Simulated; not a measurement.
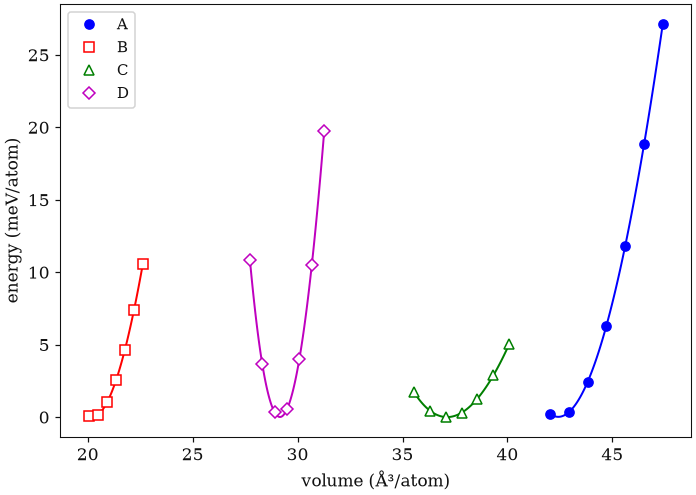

The plot gives the computed energy against volume, with one curve for each element, for Ca, Li, Lu and Na (all in space group P6_3/mmc (No. 194)). The labels are replaced by letters.

Calculation: all-electron LAPW DFT, no spin polarisation; energies at scaled volumes of the given cell, shape and fractions fixed, counted from the fit's minimum, third-order Birch-Murnaghan fit. Level: PBE.

- occupations: Fermi–Dirac
- smearing width: 0.05 eV
- potentials: all electron LAPW, scalar relativistic

**Which letter stands for which compound?**

A: Ca; B: Li; C: Na; D: Lu.

Caveats: shape and atomic fractions are frozen while scaling, which makes layered, chain and framework solids too stiff.

Time and hardware: 4 timed runs behind this (PBE equation of state) took 12 s to 3.6 min of wall time each, on one thread of Arm Neoverse V1 or Intel Xeon at 2.5 GHz (Skylake/Cascade Lake). Shared hosts; development build.
